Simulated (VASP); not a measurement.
# In₂Bi: electron bands

In₂Bi (space group P6₃/mmc, No. 194), with a = 5.303 Å and c = 6.640 Å. The bands below were taken from an LDA calculation by VASP (5 × 5 × 4 k-points). Zero is the Fermi level.

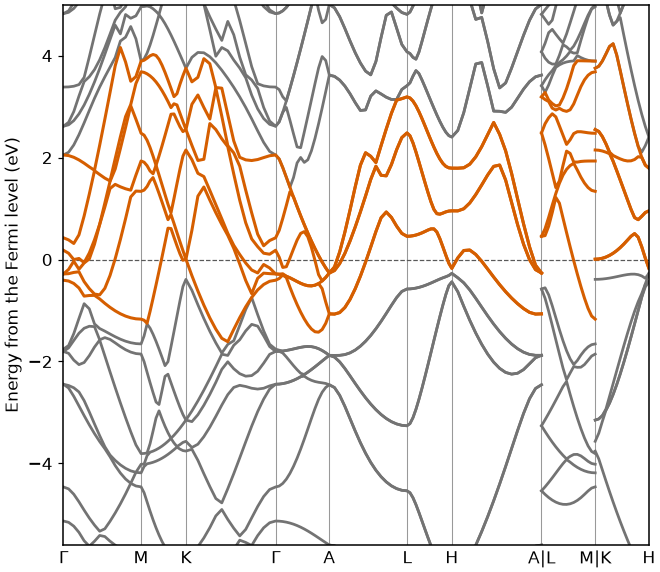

There is no gap: six bands pass through the Fermi level on the path. The lowest of them runs from −1.61 eV between K and Γ (about 47 % of the way from K) to 1.22 eV between L and M (about 27 % of the way from L). Another, higher up, runs from −1.07 eV between A and L (about 7 % of the way from A) to 1.89 eV between M and L (about 40 % of the way from M). The run leaves out spin–orbit coupling, which for Bi and In splits and shifts bands noticeably.

Measured cost: 88 s on 4 MPI ranks of AMD EPYC 9R45 (Zen 5), shared host (VASP, SCF and bands, LDA, In2Bi, 6 atoms, k-mesh 5×5×4, cutoff 400 eV).
